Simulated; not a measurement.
**BeSe (F-43m): from the cell to its phonons**

Aim: the vibrations of BeSe (F-43m), their spectra, and whether the structure is stable.

Main program and level: unnamed code; DFT LDA, scalar-relativistic, plane waves, PAW; PAW set soft_1.

The database entry behind the starting cell differs from later determinations by our own check (about 1.3 % short), so it need not match the best structure at ambient conditions.

## Step 1: Set-up

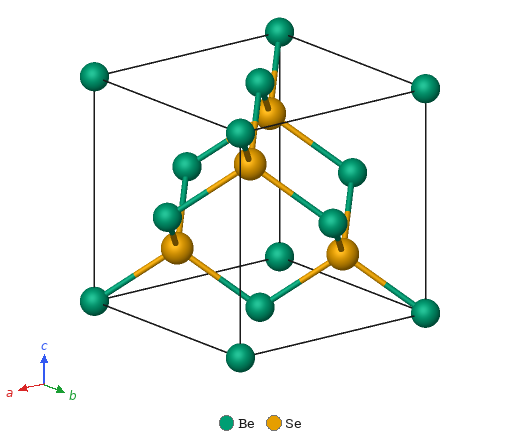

The cell as given, from a free direction (beryllium teal, selenium orange). This picture shows the conventional cell, with its axes. Bonds to atoms that aren't drawn are left out. Some periodic images of atoms are drawn too.

## Step 2: Relaxation

Harmonic phonons are second derivatives at a point where the forces vanish, and they are wanted at zero stress, so atoms and cell are relaxed first.

input.yaml reads:

```yaml
crystal:
  lattice:
    - [0.0, 2.535, 2.535]
    - [2.535, 0.0, 2.535]
    - [2.535, 2.535, 0.0]
  atoms:
    - { symbol: Be, position: [0.0, 0.0, 0.0] }
    - { symbol: Se, position: [0.25, 0.25, 0.25] }
kpoints:
  mp_grid: { grid: [10, 10, 10] }
hamiltonian:
  xc: lda
  pseudopotentials: { kind: paw, paw: { folder: soft_1 }, xc_functional: pbe }
scf:
  occupations: { method: gaussian, width: 0.02 }
output:
  forces: true
  stress: true
  eigenvalues: true
relax:
  adjacent_minimum: "off"
  f_tol: 0.005
  max_steps: 80
  cell: { stress_tol: 0.05 }
```

Launch:

```sh
> dft run input.yaml --threads 4 --pin off --max-ram 10240MiB --backend cpu --events-out ev --progress --plain --runs-dir out
```

Numbers of over 12 decimals in the logs are rounded to 6 here.

The log of the run:

```text
Engine: dft, x86_64-unknown-linux-gnu
Pseudopotentials: kind: paw
Pseudopotential: Be, paw, valence charge 2, recommended cutoff 420 eV (normal), soft_1/Be.paw
Pseudopotential: Se, paw, valence charge 16, recommended cutoff 420 eV (normal), soft_1/Se.paw
Functional definition: SPW92
  exchange = slater_x
  correlation = pw_c
Crystal: 2 atoms, lattice volume = 32.581 Å³
Basis set: ecut = 420 eV, 609 PW (Γ)
Bands: 13, of which v1, the nominal top of the filled ones, is band 9 counted from 1 (8 counted from 0)
Symmetry: 24 space group operations
Space group: F-43m (ITA 216), of the structure as read, at distance tolerance 3.2e-5 Å
k-points: 47 of 1000 (time reversal used)
Non-local potential: Be, projectors of the file, l = 0: 2, l = 1: 2, l = 2: 1
Non-local potential: Se, projectors of the file, l = 0: 2, l = 1: 2, l = 2: 3, l = 3: 1
PAW form: soft (Blöchl's): semilocal exchange-correlation on the pseudo side does not see the compensation charge
PAW frozen core: Be, regenerated for the run's functional, and the local potential with it (the file was generated under x = pbe(κ = 0.804, μ = 0.219515), c = pbe(β = 0.066725))
PAW frozen core: Se, regenerated for the run's functional, and the local potential with it (the file was generated under x = pbe(κ = 0.804, μ = 0.219515), c = pbe(β = 0.066725))
PAW one-centre angular grid: Be, 110 points (default); XC on 64 Gauss nodes
PAW one-centre angular grid: Se, 590 points (default); XC on 64 Gauss nodes
Initial density: superposition of atomic densities (chi_scale 0.1, normalization cell, long waves kept (reshape's long-wave potential 0.00 eV rms))
Initial wavefunctions: pseudopotential atomic-orbital guess
Functional: x = slater, c = lda
SCF iter   1: F=—  HF=-5473.333769 eV  |F-HF|=—  |Δ(HF+E_count)|=         —  Δρ=3.97e-2  dr2=5.22e-1  ethr=3.10e-3  ⟨swp⟩=5.8  Hψ=3655  notcnv=0
preconditioner: auto → none  [insulator: Δε(μ)=2.709 eV  Ē_g=12.416 eV  σ=0.020 eV  W_gap=1.00  n_scr=8 (ndim 8)  ℏωp=18.4 eV  f_vac=0.000  D(μ)=0.00/eV (n_scr^D=0)  ε∞_Penn≈3.2]
SCF iter   2: F=—  HF=-5473.162858 eV  |F-HF|=—  |Δ(HF+E_count)|=   1.71e-1  Δρ=1.62e-2  dr2=6.90e-2  ethr=2.90e-3  ⟨swp⟩=2.0  Hψ=1175  notcnv=0
SCF iter   3: F=—  HF=-5473.142879 eV  |F-HF|=—  |Δ(HF+E_count)|=   2.00e-2  Δρ=2.16e-3  dr2=1.33e-3  ethr=3.83e-4  ⟨swp⟩=2.3  Hψ=955  notcnv=0
SCF iter   4: F=—  HF=-5473.142327 eV  |F-HF|=—  |Δ(HF+E_count)|=   5.52e-4  Δρ=1.05e-3  dr2=1.34e-4  ethr=7.39e-6  ⟨swp⟩=2.0  Hψ=1222  notcnv=0
SCF iter   5: F=—  HF=-5473.142312 eV  |F-HF|=—  |Δ(HF+E_count)|=   1.50e-5  Δρ=1.75e-4  dr2=3.89e-6  ethr=7.46e-7  ⟨swp⟩=2.4  Hψ=803  notcnv=0
SCF iter   6: F=—  HF=-5473.142311 eV  |F-HF|=—  |Δ(HF+E_count)|=   7.28e-7  Δρ=1.73e-5  dr2=6.33e-8  ethr=5.56e-10  ⟨swp⟩=3.4  Hψ=2711  notcnv=0
SCF iter   7: F=-5473.142311 eV  HF=-5473.142311 eV  |F-HF|=3.86e-10  |Δ(HF+E_count)|=   1.57e-8  Δρ=2.37e-6  dr2=7.86e-10  ethr=3.51e-10  ⟨swp⟩=2.1  Hψ=2235  notcnv=0
SCF 1 converged in 7 iterations: F = -5473.142311 eV  dr2 = 7.86e-10
  greatest PAW one-centre occupation: 1.000 electrons in one spin orbital (limit 2), on the Se atom at site 1 (counted from 0), in its partial waves of l = 2
relax step   1: F+E_penalty+E_count = -5473.14231125 eV  Δ(F+E_penalty+E_count) = +0.000e0 eV  max|allowed force component| = 1.709e-16 eV/Å  Δτ_max = 0.0000 Å  P = +0.566 GPa  Ω = 32.581 Å³  (7 SCF iters, dr2 threshold 1.00e-7 eV, accepted)
Crystal: 2 atoms, lattice volume = 32.747 Å³
Basis set: ecut = 420 eV, 645 PW (Γ)
Initial density: handed on by an earlier stage of this run
Initial wavefunctions: those handed on with the density
iter 1 solved again at ethr=4.38e-7 eV; its pass at ethr=3.10e-3 eV (dr2=7.88e-5 eV) is discarded
SCF iter   1: F=—  HF=-5473.142682 eV  |F-HF|=—  |Δ(HF+E_count)|=         —  Δρ=3.85e-4  dr2=7.79e-5  ethr=4.38e-7  ⟨swp⟩=2.1  Hψ=3977  notcnv=0
preconditioner: auto → none  [insulator: Δε(μ)=2.398 eV  Ē_g=12.303 eV  σ=0.020 eV  W_gap=1.00  n_scr=8 (ndim 8)  ℏωp=18.4 eV  f_vac=0.006  D(μ)=0.00/eV (n_scr^D=0)  ε∞_Penn≈3.2]
SCF iter   2: F=—  HF=-5473.142654 eV  |F-HF|=—  |Δ(HF+E_count)|=   2.77e-5  Δρ=1.20e-4  dr2=7.52e-6  ethr=4.33e-7  ⟨swp⟩=1.6  Hψ=689  notcnv=0
SCF iter   3: F=-5473.142652 eV  HF=-5473.142652 eV  |F-HF|=6.28e-8  |Δ(HF+E_count)|=   2.43e-6  Δρ=2.05e-5  dr2=1.10e-7  ethr=1.11e-9  ⟨swp⟩=3.7  Hψ=2947  notcnv=0
SCF 2 converged in 3 iterations: F = -5473.142652 eV  dr2 = 1.10e-7
relax step   2: F+E_penalty+E_count = -5473.14265154 eV  Δ(F+E_penalty+E_count) = -3.403e-4 eV  max|allowed force component| = 8.415e-17 eV/Å  Δτ_max = 0.0000 Å  P = +0.133 GPa  Ω = 32.747 Å³  energy of the carried Pulay correction = -2.084e-5 eV  (3 SCF iters, dr2 threshold 2.00e-7 eV, accepted)
Crystal: 2 atoms, lattice volume = 32.798 Å³
iter 1 solved again at ethr=4.73e-8 eV; its pass at ethr=3.10e-3 eV (dr2=8.52e-6 eV) is discarded
SCF iter   1: F=—  HF=-5473.142669 eV  |F-HF|=—  |Δ(HF+E_count)|=         —  Δρ=1.27e-4  dr2=8.43e-6  ethr=4.73e-8  ⟨swp⟩=2.0  Hψ=3929  notcnv=0
preconditioner: auto → none  [insulator: Δε(μ)=2.402 eV  Ē_g=12.293 eV  σ=0.020 eV  W_gap=1.00  n_scr=8 (ndim 8)  ℏωp=18.3 eV  f_vac=0.006  D(μ)=0.00/eV (n_scr^D=0)  ε∞_Penn≈3.2]
SCF iter   2: F=—  HF=-5473.142667 eV  |F-HF|=—  |Δ(HF+E_count)|=   2.81e-6  Δρ=4.06e-5  dr2=8.43e-7  ethr=4.69e-8  ⟨swp⟩=1.5  Hψ=683  notcnv=0
SCF iter   3: F=-5473.142666 eV  HF=-5473.142666 eV  |F-HF|=1.25e-8  |Δ(HF+E_count)|=   2.28e-7  Δρ=9.01e-6  dr2=2.18e-8  ethr=2.44e-10  ⟨swp⟩=3.0  Hψ=2412  notcnv=0
SCF 3 converged in 3 iterations: F = -5473.142666 eV  dr2 = 2.18e-8
relax step   3: F+E_penalty+E_count = -5473.14266640 eV  Δ(F+E_penalty+E_count) = -1.487e-5 eV  max|allowed force component| = 1.022e-16 eV/Å  Δτ_max = 0.0000 Å  P = +0.001 GPa  Ω = 32.798 Å³  energy of the carried Pulay correction = -2.723e-5 eV  (3 SCF iters, dr2 threshold 4.40e-8 eV, accepted)
Initial wavefunctions: pseudopotential atomic-orbital guess (no wavefunctions were taken with the density)
iter 1 solved again at ethr=4.74e-7 eV; its pass at ethr=3.10e-3 eV (dr2=8.53e-5 eV) is discarded
SCF iter   1: F=—  HF=-5473.142662 eV  |F-HF|=—  |Δ(HF+E_count)|=         —  Δρ=3.05e-4  dr2=6.52e-7  ethr=4.74e-7  ⟨swp⟩=2.1  Hψ=5160  notcnv=0
preconditioner: auto → none  [insulator: Δε(μ)=2.403 eV  Ē_g=12.293 eV  σ=0.020 eV  W_gap=1.00  n_scr=8 (ndim 8)  ℏωp=18.3 eV  f_vac=0.006  D(μ)=0.00/eV (n_scr^D=0)  ε∞_Penn≈3.2]
SCF iter   2: F=—  HF=-5473.142684 eV  |F-HF|=—  |Δ(HF+E_count)|=   2.17e-5  Δρ=1.52e-4  dr2=1.60e-7  ethr=3.62e-9  ⟨swp⟩=1.3  Hψ=649  notcnv=0
SCF iter   3: F=—  HF=-5473.142691 eV  |F-HF|=—  |Δ(HF+E_count)|=   7.32e-6  Δρ=4.40e-6  dr2=5.67e-9  ethr=8.91e-10  ⟨swp⟩=1.0  Hψ=611  notcnv=0
SCF iter   4: F=-5473.142691 eV  HF=-5473.142691 eV  |F-HF|=4.55e-12  |Δ(HF+E_count)|=  8.07e-10  Δρ=1.62e-7  dr2=2.58e-12  ethr=1.00e-12  ⟨swp⟩=4.6  Hψ=3119  notcnv=0
SCF 4 converged in 4 iterations: F = -5473.142691 eV  dr2 = 2.58e-12
relax step   4: F+E_penalty+E_count = -5473.14269103 eV  Δ(F+E_penalty+E_count) = -2.462e-5 eV  max|allowed force component| = 7.855e-17 eV/Å  Δτ_max = 0.0000 Å  P = +0.001 GPa  Ω = 32.798 Å³  stress off target by 1.12e-3 GPa  SCF on the basis re-selected at this cell (its energy is not comparable with the rows above)  (4 SCF iters)
basis re-selected at this cell: Δ(F+E_penalty+E_count) = -2.462e-5 eV, ΔP = +0.000 GPa vs the last step (what re-selecting the basis moved, of the pressure what is left beyond the Pulay correction that the steps carried, after the strain that the cell walked since its last selection, with what the two solves' SCF thresholds leave and, on support functions, any second-order correction that the steps lacked; it is no measure of the basis error at this ecutwfc). The dense FFT grid was sized anew with the basis: this SCF ran on 25×25×25 points, the steps before it on 24×24×24, so part of this shift can come from that change (see relax.cell in the input reference). [rest of the remark cut]
SCF converged after 4 iterations
Free energy (F): -5473.142691 eV
Harris-Foulkes:  -5473.142691 eV  (|F-HF|=4.55e-12)
Internal energy: -5473.142691 eV  (E = F + TS)
E sigma→0 (E₀):  -5473.142691 eV
Fermi energy:    8.108380 eV
--- Per-component energies (eV) ---
  E_band       = -388.160746
  E_kinetic    = 133.287828
  E_local      = -2721.873089  (includes V_loc(G=0)·N_el)
  E_nonlocal   = -346.725027
  E_hartree    = 1427.515230
  E_xc         = -105.555124
  E_vxc        = -112.135194  (∫ρ·V_xc dr)
  E_paw        = -2100.232064  (= ΣΔE_a)
  E_vpaw       = -195.745412  (= ΣTr[D̂ρ^β])
  E_aug_tail   = -0.000363  (compensation charges beyond the density's cutoff)
  E_ewald      = -1761.807729
  E_core_change = 2.247647  (= ΣΔE_core)
  E_smearing   = -0.000000  (= −TS)
  E_closure    = -0.000000  (closes the sum)
  Σ components = -5473.142691   (vs F -5473.142691, Δ=0.00e0)
--- Forces (eV/Å), atoms counted from 1 ---
  atom   1  Be    -0.00000000    -0.00000000    -0.00000000
  atom   2  Se    -0.00000000     0.00000000    -0.00000000
  max |Σ_I F_I| component: 1.57e-16 eV/Å
--- Stress (GPa, compression-positive) ---
        0.001123       0.000000       0.000000
       -0.000000       0.001123       0.000000
        0.000000       0.000000       0.001123
  P = ⅓ Tr σ = 0.0011 GPa (0.011 kbar)
--- Band table (eV; the first three rows and the last of 47) ---
  k-point 0: bands = [... 5 lower, -7.1726, 6.9070, 6.9070, 6.9070, 11.3435, 11.8601, 11.8601, 11.8601]
  k-point 1: bands = [... 5 lower, -7.0690, 5.9487, 6.7564, 6.7564, 11.4686, 12.1071, 12.1071, 12.7187]
  k-point 2: bands = [... 5 lower, -6.7748, 4.2134, 6.4212, 6.4212, 11.4372, 12.6014, 12.6014, 14.5077]
  k-point 46: bands = [... 5 lower, -5.2281, 2.2311, 3.0777, 3.4635, 12.1250, 13.4556, 14.9839, 15.9398]
--- Relaxed structure (3 steps of the walk, 3 accepted, 1 SCFs on fresh bases) ---
  F+E_penalty+E_count = -5473.14269103 eV   max|allowed force component| = 7.855e-17 eV/Å   (the final SCF, on the basis selected at the relaxed cell)
  cell:  # Å, volume = 32.7982 Å³
    - [0, 2.540622, 2.540622]
    - [2.540622, 0, 2.540622]
    - [2.540622, 2.540622, 0]
  atoms:
    - { symbol: Be, position: [0, 0, 0] }
    - { symbol: Se, position: [0.250000, 0.250000, 0.250000] }
```

The job ended after 1.8 s (4 threads of AMD EPYC 7R13 (Zen 3), shared host; peak memory 0.4 GiB).

Step by step:

| step | energy less that of the first step (eV) | largest force component (eV/Å) | pressure (GPa) | volume (Å³) |
| --- | --- | --- | --- | --- |
| 1 | 0.0000 | 0.0000 | 0.57 | 32.58 |
| 2 | -0.0003 | 0.0000 | 0.13 | 32.75 |
| 3 | -0.0004 | 0.0000 | 0.00 | 32.80 |
| 4* | -0.0004 | 0.0000 | 0.00 | 32.80 |

Relaxation steps marked * repeat the geometry before them on a plane-wave basis chosen anew for their cell, so energy and pressure can jump there.

Forces are held to the 24 operations that the run works with; a distortion that breaks them can't arise in this run.

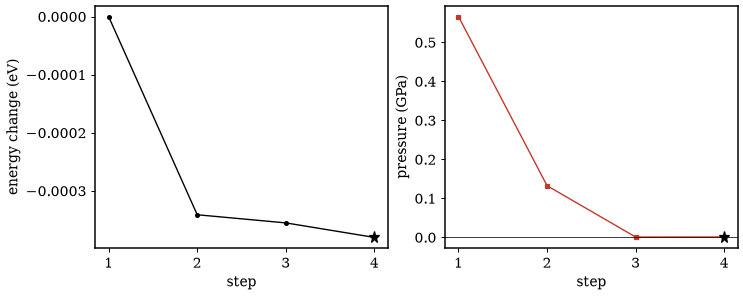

Energy and pressure along the relaxation. Stars mark steps on a basis chosen anew.

| conventional cell, symmetrised | before | after | change |
| --- | --- | --- | --- |
| a (Å) | 5.070 | 5.081 | +0.2 % |
| b (Å) | 5.070 | 5.081 | +0.2 % |
| c (Å) | 5.070 | 5.081 | +0.2 % |
| volume (Å³/atom) | 16.29 | 16.40 | +0.7 % |

Final coordinates:

```xyz
2
Lattice="0.0000 2.5406 2.5406 2.5406 0.0000 2.5406 2.5406 2.5406 0.0000" Properties=species:S:1:pos:R:3 pbc="T T T"
Be    0.0000    0.0000    0.0000
Se    1.2703    1.2703    1.2703
```

This step gave:

```
pressure           : 0.001123 GPa
gap on the k-mesh  : 2.403 eV
volume per atom    : 16.40 Å³
direct gap on mesh : 4.437 eV
```

In this step the volume went from 16.29 to 16.40 Å³/atom.

## Step 3: Tight relaxation

Phonons need a cell at rest on their own settings, so the relaxation is repeated with tight tolerances on forces and stress on the k mesh and occupations of the first response run.

input.yaml, the sections that differ from step 2:

```yaml
crystal:
  lattice:
    - [0.0, 2.5406215856, 2.5406215856]
    - [2.5406215856, 0.0, 2.5406215856]
    - [2.5406215856, 2.5406215856, 0.0]
  atoms:
    - { symbol: Be, position: [0.0, 0.0, 0.0] }
    - { symbol: Se, position: [0.25, 0.25, 0.25] }
kpoints:
  mp_grid: { grid: [12, 12, 12] }
scf:
  occupations: { method: fixed }
relax:
  adjacent_minimum: "off"
  f_tol: 0.001
  max_steps: 60
  cell: { stress_tol: 0.01 }
# hamiltonian, output: as in step 2
```

The log of the run:

```text
[...]
Crystal: 2 atoms, lattice volume = 32.798 Å³
Basis set: ecut = 420 eV, 645 PW (Γ)
Bands: 13, of which v1, the nominal top of the filled ones, is band 9 counted from 1 (8 counted from 0)
Symmetry: 24 space group operations
[...]
k-points: 72 of 1728 (time reversal used)
[...]
k-point 71: bands = [... 5 lower, -5.2242, 2.3928, 2.8742, 3.4071, 12.9764, 14.0368, 14.1807, 15.1466]
--- Relaxed structure (1 steps of the walk, 1 accepted, 1 SCFs on fresh bases) ---
[...]
cell:  # Å, volume = 32.7982 Å³
    - [0.0, 2.5406215856, 2.5406215856]
    - [2.5406215856, 0.0, 2.5406215856]
    - [2.5406215856, 2.5406215856, 0.0]
  atoms:
    - { symbol: Be, position: [0.0, 0.0, 0.0] }
    - { symbol: Se, position: [0.25, 0.25, 0.25] }
[key lines of the parts left out:]
SCF converged after 5 iterations
Free energy (F): -5473.142734 eV
Fermi energy:    6.906949 eV
P = ⅓ Tr σ = 0.0006 GPa (0.006 kbar)
```

Run time: 1.4 s. Hardware: 4 threads; peak memory 0.4 GiB.

Little changed from the start: no atom moved by 0.005 Å and no cell edge by 0.1 %.

Numbers from this step:

| Item | Value |
| --- | --- |
| pressure | 6.10e-4 GPa |

The forces vanish by symmetry and the pressure is 0.001 GPa, within the tolerances set. The cell now holds 16.40 Å³/atom.

(Part 1 of 3 ends here.)

[Logs are printed without paths, hosts, clocks, repeated set-up lines and the standing remarks that a program may print on its own settings, such as how far it seeks lower states.]

[Hosts, paths, dates, database ids (printed as entryN), source tags and the programs' standing remarks are cut or masked in the printed files.]
